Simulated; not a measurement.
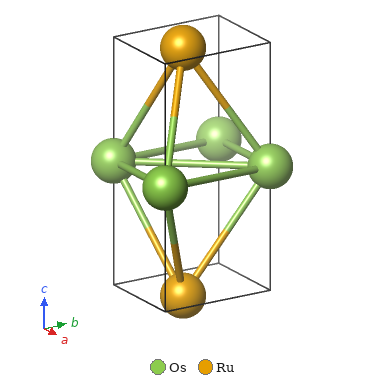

System: OsRu, space group P-6m2 (No. 187). The picture shows the conventional cell.

Starting cell:
```yaml
crystal:
  lattice:
    - [2.72701, 0.00000, 0.00000]
    - [-1.36351, 2.36166, 0.00000]
    - [0.00000, 0.00000, 4.30032]
  atoms:
    - { symbol: Os, position: [0.33333, 0.66667, 0.50000] }
    - { symbol: Ru, position: [0.00000, 0.00000, 0.00000] }
```

Calculation: plane-wave DFT, collinear spins; energies at scaled volumes of the given cell, shape and fractions fixed, counted from the fit's minimum, third-order Birch-Murnaghan fit. Level: LDA, collinear spin.

k mesh 11×11×6; occupations Methfessel–Paxton; smearing width 0.15 eV; potentials built-in PAW; wave cutoff 420 eV; density cutoff 1680 eV.

Predict the energy and pressure against volume. The volume takes the values 13.02, 13.29, 13.57, 13.85, 14.12, 14.40, 14.68 Å³/atom.

A third-order Birch–Murnaghan fit gives V0 = 13.40 Å³/atom, B0 = 408 GPa and B′ = 4.8. The energy is 15 meV/atom at volume 13.02 Å³/atom and 130 meV/atom at 14.68 Å³/atom; the lowest computed point is at volume 13.29 Å³/atom (1 meV/atom), in a single well. The pressure falls from 12.68 GPa at volume 13.02 Å³/atom to −29.89 GPa at 14.68 Å³/atom, and changes sign near 13.40 Å³/atom.

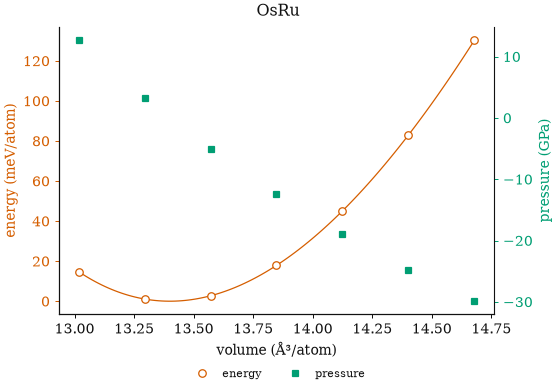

Note: the program warns: seeded moment not kept; shape and atomic fractions are frozen while scaling, which makes layered, chain and framework solids too stiff.

Timing: the LDA equation of state behind this (2 atoms in its input) took 41 s of wall time on 2 threads of Arm Neoverse V1. The host was shared, and the program was a development build.
